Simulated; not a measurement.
**Molecular dynamics of CH₃AgF₃P (part 1 of 2)**

The run: molecular dynamics of CH₃AgF₃P. Method and program: RKS PBE/def2-SVP.

The geometry comes from this level: PBE0-D4/def2-TZVP.

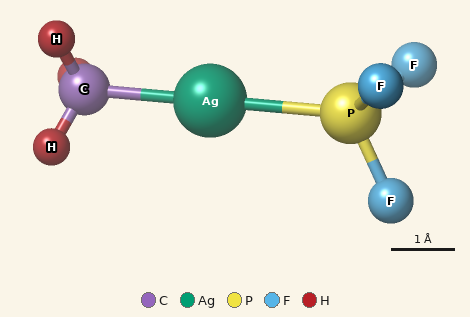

**Figure 1.** The starting structure (ball-and-stick view, seen at a tilt). Sticks mark near contacts. Bond lengths as drawn: Ag–C 2.09 Å, Ag–P 2.33 Å, C–H 1.09 Å and F–P 1.55 Å.

Input:
```yaml
crystal:
  periodic: [false, false, false]
  atoms:
    - {symbol: C, position_ang: [-0.280927, -1.864373, 1.338044]}
    - {symbol: Ag, position_ang: [-0.027859, -0.182655, 0.131258]}
    - {symbol: P, position_ang: [0.255229, 1.694445, -1.216055]}
    - {symbol: F, position_ang: [-0.603755, 1.816030, -2.502840]}
    - {symbol: F, position_ang: [1.657198, 1.960187, -1.826167]}
    - {symbol: F, position_ang: [-0.018212, 3.092773, -0.600971]}
    - {symbol: H, position_ang: [0.659363, -2.127471, 1.827979]}
    - {symbol: H, position_ang: [-0.610226, -2.717197, 0.740001]}
    - {symbol: H, position_ang: [-1.030810, -1.671729, 2.108742]}
basis:
  gaussian: {orbitals: def2-SVP}
hamiltonian: {xc: {name: PBE}}
md: {timestep: 0.5 fs, n_steps: 30, ensemble: nvt_langevin, temperature: 700, initial_velocities: maxwell_boltzmann, friction: 0.01, seed: 117}
```

Machine: 4 threads of Arm Neoverse V1, 23 GiB of memory available, shared host.

Launch command:
```bash
dft run in.yaml --threads 4 --pin off --events-out ev --progress --plain --max-ram 11315MiB
```

Log:
```
Functional definition: PBE
  name "PBE"
  cite "Perdew, Burke & Ernzerhof, Phys. Rev. Lett. 77, 3865 (1996) doi:10.1103/PhysRevLett.77.3865"
  parent pbe
  parameter kappa = 0.804
  parameter beta = 0.06672455060314922
  exchange = pbe_x(kappa = kappa, mu = beta*pi^2/3)
  correlation = pbe_c(beta = beta)
1265 factors; their error is unknown
mean field evaluation 1: about -22490.0500 eV, gradient 7.5e1 eV
mean field evaluation 2: about -22370.7071 eV, gradient 1.9e2 eV
mean field evaluation 4: about -22502.5917 eV, gradient 1.8e1 eV
mean field evaluation 8: about -22503.1971 eV, gradient 1.4e-1 eV
mean field evaluation 16: about -22503.1480 eV, gradient 1.1e-3 eV
mean field -22503.14799708 eV, -826.9754357110 hartree, gradient 2.5e-5 eV, S^2 0.000000; 0 other end points of the search recorded, 0 dependent functions left out
the calculation of the forces begins
reference -22503.14804851 eV, -826.9754376010 hartree; 35, 35 occupied and 85, 85 virtual orbitals, 1265 factors
md step     0: t =     0.00 fs  T =   622.2 K  F+E_penalty+E_count = -22503.14799708 eV  E_kin = 0.723856 eV  (28 SCF iters)
these checks for a lower state are left out or cut short: starts, cluster_reference, orbital_swaps, neighbouring_geometries, increment
1265 factors; their error is unknown
mean field -22503.12256387 eV, -826.9745010580 hartree, gradient 1.4e-5 eV, S^2 0.000000; 0 other end points of the search recorded, 0 dependent functions left out
the calculation of the forces begins
reference -22503.12261531 eV, -826.9745029482 hartree; 35, 35 occupied and 85, 85 virtual orbitals, 1265 factors
md step     1: t =     0.50 fs  T =   581.3 K  F+E_penalty+E_count = -22503.12256387 eV  E_kin = 0.676301 eV  (29 SCF iters)
[... from here on the SCF iterations and repeated set-up lines of each step are left out, up to the last step ...]
md step     2: t =     1.00 fs  T =   517.6 K  F+E_penalty+E_count = -22503.08829210 eV  E_kin = 0.602145 eV  (29 SCF iters)
md step     3: t =     1.50 fs  T =   488.6 K  F+E_penalty+E_count = -22503.05595221 eV  E_kin = 0.568463 eV  (29 SCF iters)
md step     4: t =     2.00 fs  T =   524.8 K  F+E_penalty+E_count = -22503.03334529 eV  E_kin = 0.610534 eV  (29 SCF iters)
md step     5: t =     2.50 fs  T =   503.3 K  F+E_penalty+E_count = -22503.02071210 eV  E_kin = 0.585454 eV  (29 SCF iters)
md step     6: t =     3.00 fs  T =   479.8 K  F+E_penalty+E_count = -22503.01433780 eV  E_kin = 0.558126 eV  (29 SCF iters)
md step     7: t =     3.50 fs  T =   491.2 K  F+E_penalty+E_count = -22503.00948759 eV  E_kin = 0.571414 eV  (29 SCF iters)
md step     8: t =     4.00 fs  T =   498.8 K  F+E_penalty+E_count = -22502.99982990 eV  E_kin = 0.580323 eV  (29 SCF iters)
md step     9: t =     4.50 fs  T =   500.4 K  F+E_penalty+E_count = -22502.98388564 eV  E_kin = 0.582108 eV  (29 SCF iters)
md step    10: t =     5.00 fs  T =   463.7 K  F+E_penalty+E_count = -22502.96122150 eV  E_kin = 0.539461 eV  (29 SCF iters)
md step    11: t =     5.50 fs  T =   394.9 K  F+E_penalty+E_count = -22502.93357253 eV  E_kin = 0.459385 eV  (29 SCF iters)
md step    12: t =     6.00 fs  T =   368.6 K  F+E_penalty+E_count = -22502.90548635 eV  E_kin = 0.428863 eV  (29 SCF iters)
md step    13: t =     6.50 fs  T =   393.2 K  F+E_penalty+E_count = -22502.88131911 eV  E_kin = 0.457415 eV  (30 SCF iters)
md step    14: t =     7.00 fs  T =   398.0 K  F+E_penalty+E_count = -22502.86669180 eV  E_kin = 0.462981 eV  (30 SCF iters)
md step    15: t =     7.50 fs  T =   422.5 K  F+E_penalty+E_count = -22502.86420217 eV  E_kin = 0.491520 eV  (29 SCF iters)
md step    16: t =     8.00 fs  T =   466.4 K  F+E_penalty+E_count = -22502.87341085 eV  E_kin = 0.542598 eV  (29 SCF iters)
md step    17: t =     8.50 fs  T =   478.9 K  F+E_penalty+E_count = -22502.89158849 eV  E_kin = 0.557149 eV  (29 SCF iters)
md step    18: t =     9.00 fs  T =   529.0 K  F+E_penalty+E_count = -22502.91468888 eV  E_kin = 0.615371 eV  (29 SCF iters)
md step    19: t =     9.50 fs  T =   591.5 K  F+E_penalty+E_count = -22502.93580729 eV  E_kin = 0.688087 eV  (29 SCF iters)
md step    20: t =    10.00 fs  T =   587.9 K  F+E_penalty+E_count = -22502.94770597 eV  E_kin = 0.683885 eV  (29 SCF iters)
md step    21: t =    10.50 fs  T =   554.1 K  F+E_penalty+E_count = -22502.94625029 eV  E_kin = 0.644632 eV  (30 SCF iters)
md step    22: t =    11.00 fs  T =   534.2 K  F+E_penalty+E_count = -22502.93142583 eV  E_kin = 0.621414 eV  (29 SCF iters)
md step    23: t =    11.50 fs  T =   513.1 K  F+E_penalty+E_count = -22502.90849946 eV  E_kin = 0.596928 eV  (29 SCF iters)
md step    24: t =    12.00 fs  T =   462.6 K  F+E_penalty+E_count = -22502.88364617 eV  E_kin = 0.538161 eV  (30 SCF iters)
md step    25: t =    12.50 fs  T =   451.9 K  F+E_penalty+E_count = -22502.86501145 eV  E_kin = 0.525731 eV  (30 SCF iters)
md step    26: t =    13.00 fs  T =   527.3 K  F+E_penalty+E_count = -22502.86039084 eV  E_kin = 0.613468 eV  (29 SCF iters)
md step    27: t =    13.50 fs  T =   506.6 K  F+E_penalty+E_count = -22502.86573722 eV  E_kin = 0.589332 eV  (30 SCF iters)
md step    28: t =    14.00 fs  T =   522.3 K  F+E_penalty+E_count = -22502.87650929 eV  E_kin = 0.607659 eV  (30 SCF iters)
md step    29: t =    14.50 fs  T =   542.4 K  F+E_penalty+E_count = -22502.88495265 eV  E_kin = 0.630987 eV  (30 SCF iters)
these checks for a lower state are left out or cut short: starts, cluster_reference, orbital_swaps, neighbouring_geometries, increment
1265 factors; their error is unknown
mean field -22502.88297389 eV, -826.9656962887 hartree, gradient 1.7e-5 eV, S^2 0.000000; 0 other end points of the search recorded, 0 dependent functions left out
the calculation of the forces begins
reference -22502.88302483 eV, -826.9656981605 hartree; 35, 35 occupied and 85, 85 virtual orbitals, 1265 factors
1265 factors; their error is unknown
mean field evaluation 256: about -22502.7534 eV, gradient 9.3e0 eV
mean field -22502.88297389 eV, -826.9656962887 hartree, gradient 1.7e-5 eV, S^2 0.000000; 1 other end points of the search recorded, 0 dependent functions left out
the calculation of the forces begins
reference -22502.88302483 eV, -826.9656981605 hartree; 35, 35 occupied and 85, 85 virtual orbitals, 1265 factors
md step    30: t =    15.00 fs  T =   540.1 K  F+E_penalty+E_count = -22502.88297389 eV  E_kin = 0.628293 eV  (33 SCF iters)
```

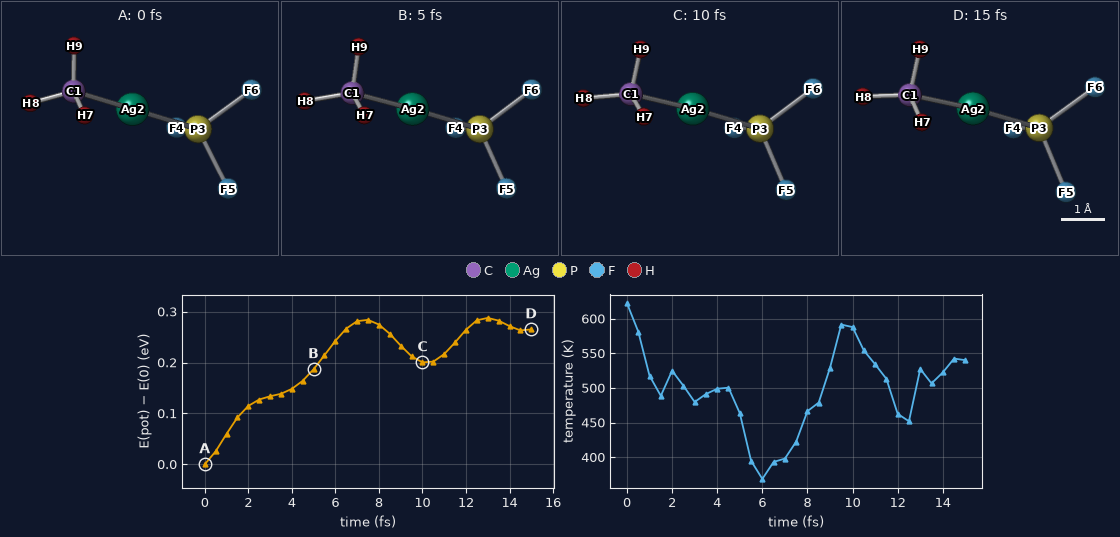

**Figure 2.** Frames of the molecular dynamics (ball-and-stick, seen at an oblique angle) above the curves, on which the letters mark them. The trajectory kept here has 31 frames over 15 fs. The temperature starts at 622 K, ranges from 369 to 622 K and averages 514 K over the second half. The potential energy ends 0.265 eV above its first value. After an unweighted best fit of the last frame on the first, the root-mean-square displacement is 0.14 Å, and H8 has moved furthest (0.25 Å).

```
Total energy: -22502.88302483 eV, -826.9656981605 hartree
Atom 0 at    -0.231828    -1.959379     1.254468 Å, force    -0.107909     0.595917     1.010575 eV/Å
Atom 1 at    -0.016101    -0.183575     0.169680 Å, force    -0.170092    -0.413095    -0.339537 eV/Å
Atom 2 at     0.240010     1.711060    -1.164125 Å, force    -1.341280     0.441567    -2.506367 eV/Å
Atom 3 at    -0.702573     1.775953    -2.632469 Å, force     1.773139    -0.045994     2.700887 eV/Å
Atom 4 at     1.713133     1.882881    -1.819303 Å, force    -0.749422     0.258124     0.300839 eV/Å
Atom 5 at    -0.094610     3.192756    -0.593125 Å, force     0.382922    -0.544931    -0.467507 eV/Å
Atom 6 at     0.767393    -2.192602     1.680707 Å, force    -0.055763    -0.073924     0.016319 eV/Å
Atom 7 at    -0.701554    -2.896150     0.916769 Å, force    -0.026840     0.018885    -0.587915 eV/Å
Atom 8 at    -0.876248    -1.592957     2.102524 Å, force     0.295244    -0.236549    -0.127295 eV/Å
Dipole moment:     0.121300     0.394030    -0.018546 e Å
```

Trajectory as extended XYZ (Å, eV, eV/Å), 22 of the 31 frames kept, from step=0 to step=30:
```
9
Properties=species:S:1:pos:R:3:forces:R:3 step=0 time_fs=0.0 energy=-22503.14800 temperature=622.2
C    -0.2809   -1.8644    1.3380    0.0645   0.4301  -0.3082
Ag   -0.0279   -0.1827    0.1313   -0.0183  -0.1227   0.0879
P     0.2552    1.6944   -1.2161   -0.3231  -2.1315   1.5300
F    -0.6038    1.8160   -2.5028   -1.1545   0.1174  -1.6887
F     1.6572    1.9602   -1.8262    1.8681   0.3115  -0.7835
F    -0.0182    3.0928   -0.6010   -0.3721   1.8250   0.8545
H     0.6594   -2.1275    1.8280    0.4886  -0.1206   0.2413
H    -0.6102   -2.7172    0.7400   -0.1684  -0.4248  -0.3203
H    -1.0308   -1.6717    2.1087   -0.3848   0.1155   0.3871
9
Properties=species:S:1:pos:R:3:forces:R:3 step=1 time_fs=0.5 energy=-22503.12256 temperature=581.3
C    -0.2805   -1.8681    1.3331    0.8153   0.6155  -0.1257
Ag   -0.0274   -0.1826    0.1325   -0.0106  -0.1226   0.0488
P     0.2569    1.6986   -1.2155   -0.6733  -2.3777   1.3903
F    -0.6061    1.8157   -2.5076   -1.0058   0.1071  -1.4758
F     1.6543    1.9557   -1.8249    2.0843   0.3753  -0.8824
F    -0.0197    3.0926   -0.6028   -0.3884   1.9997   0.8999
H     0.6668   -2.1325    1.8341    0.1958  -0.0232   0.0441
H    -0.6090   -2.7202    0.7578   -0.3125  -0.7735  -0.5903
H    -1.0121   -1.6656    2.1020   -0.7048   0.1994   0.6910
9
Properties=species:S:1:pos:R:3:forces:R:3 step=3 time_fs=1.5 energy=-22503.05595 temperature=488.6
C    -0.2791   -1.8743    1.3241    1.8783   0.8153   0.2885
Ag   -0.0268   -0.1825    0.1349    0.0024  -0.1212  -0.0276
P     0.2603    1.7067   -1.2140   -1.3337  -2.8276   1.1083
F    -0.6113    1.8146   -2.5169   -0.7061   0.0919  -1.0510
F     1.6499    1.9469   -1.8223    2.4684   0.4883  -1.0630
F    -0.0224    3.0933   -0.6060   -0.4159   2.3157   0.9752
H     0.6832   -2.1396    1.8482   -0.3600   0.1504  -0.3323
H    -0.6075   -2.7346    0.7896   -0.4978  -1.2079  -0.9017
H    -0.9846   -1.6525    2.0963   -1.0356   0.2951   1.0034
9
Properties=species:S:1:pos:R:3:forces:R:3 step=4 time_fs=2.0 energy=-22503.03334 temperature=524.8
C    -0.2778   -1.8771    1.3196    2.0831   0.7646   0.4915
Ag   -0.0268   -0.1826    0.1361    0.0088  -0.1178  -0.0693
P     0.2620    1.7104   -1.2131   -1.6528  -3.0128   0.9692
F    -0.6143    1.8138   -2.5217   -0.5523   0.0853  -0.8350
F     1.6482    1.9426   -1.8212    2.6393   0.5376  -1.1456
F    -0.0238    3.0941   -0.6076   -0.4241   2.4409   0.9990
H     0.6909   -2.1417    1.8543   -0.5696   0.2120  -0.4851
H    -0.6080   -2.7476    0.8025   -0.5078  -1.1917  -0.8918
H    -0.9742   -1.6439    2.0984   -1.0246   0.2819   0.9669
9
Properties=species:S:1:pos:R:3:forces:R:3 step=6 time_fs=3.0 energy=-22503.01434 temperature=479.8
C    -0.2743   -1.8825    1.3104    1.8992   0.4216   0.8424
Ag   -0.0265   -0.1827    0.1387    0.0162  -0.1143  -0.1503
P     0.2652    1.7168   -1.2110   -2.2392  -3.2883   0.6856
F    -0.6209    1.8126   -2.5314   -0.2438   0.0706  -0.4025
F     1.6459    1.9343   -1.8190    2.9148   0.6189  -1.2816
F    -0.0271    3.0967   -0.6104   -0.4267   2.6193   1.0197
H     0.6999   -2.1413    1.8645   -0.7798   0.2571  -0.6863
H    -0.6132   -2.7830    0.8236   -0.3687  -0.7430  -0.6349
H    -0.9599   -1.6253    2.1087   -0.7719   0.1580   0.6080
9
Properties=species:S:1:pos:R:3:forces:R:3 step=7 time_fs=3.5 energy=-22503.00949 temperature=491.2
C    -0.2720   -1.8852    1.3063    1.5775   0.1511   0.9522
Ag   -0.0260   -0.1828    0.1399    0.0155  -0.1150  -0.1840
P     0.2665    1.7196   -1.2097   -2.4895  -3.4010   0.5421
F    -0.6242    1.8119   -2.5362   -0.0973   0.0648  -0.1981
F     1.6454    1.9302   -1.8177    3.0166   0.6506  -1.3339
F    -0.0289    3.0982   -0.6117   -0.4261   2.6929   1.0250
H     0.7002   -2.1407    1.8670   -0.7680   0.2448  -0.7214
H    -0.6185   -2.8037    0.8312   -0.2376  -0.3564  -0.4354
H    -0.9551   -1.6167    2.1160   -0.5912   0.0681   0.3536
```

The run behind this (9 atoms in its input) took 41 s on 4 threads of Arm Neoverse V1. The machine was shared, and the program was a development build.
